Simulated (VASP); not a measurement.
# Atoms in Pd

Palladium (Pd) (space group Fm3̄m, No. 225), with a = 3.840 Å. The picture shows the structure after relaxing cell and atoms with LDA in VASP.

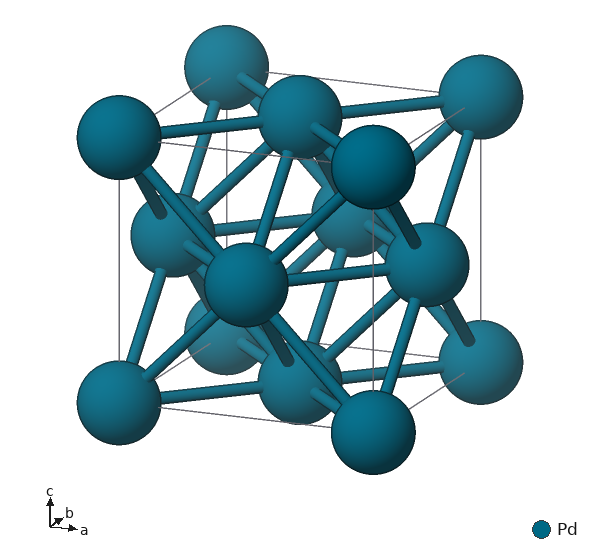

An atom on a face belongs half to this cell, one on an edge a quarter and one at a corner an eighth, since the neighbouring cells share it. That gives:

| element | place | drawn | share of each | atoms |
| --- | --- | --- | --- | --- |
| Pd | at a corner | 8 | 1/8 | 1 |
| Pd | on a face | 6 | 1/2 | 3 |

So the cell holds 4 Pd.

Its volume is 56.64 Å³ and the atoms in it weigh 425.68 u, so the density is 425.68 × 1.6605 / 56.64 = 12.48 g/cm³.

Run time: 13 s on 4 MPI ranks of Intel Xeon 6975P-C (Granite Rapids), shared host (VASP, cell relaxation, LDA, Pd, 1 atom, k-mesh 20×20×20, cutoff 450 eV).
